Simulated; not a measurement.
# Bi₂Pd: zone-centre modes as displacements

Urvantsevite (Bi₂Pd), tetragonal, space group I4/mmm (No. 139). Drawn are two of the zone-centre modes. The arrows give direction and relative size of each atom's displacement. Modes computed with PBEsol+D3(BJ) by linear response (a plane-wave cutoff of 420 eV and 24 × 24 × 24 k-points), at the computed lattice constants.

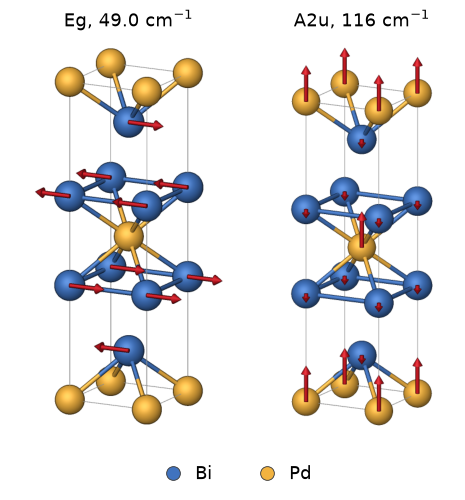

- The Eg mode at 49.0 cm⁻¹ is twofold, so the motion can also point elsewhere; in it the Pd atom stays at rest and the Bi atoms move.
- The A2u mode at 116 cm⁻¹: Pd has 80 % of the kinetic energy.

The run (DFPT phonons, PBEsol+D3(BJ), Bi2Pd, 3 atoms, k-mesh 24×24×24, cutoff 420 eV) took 12 min on 4 threads of Arm Neoverse V2, shared host.
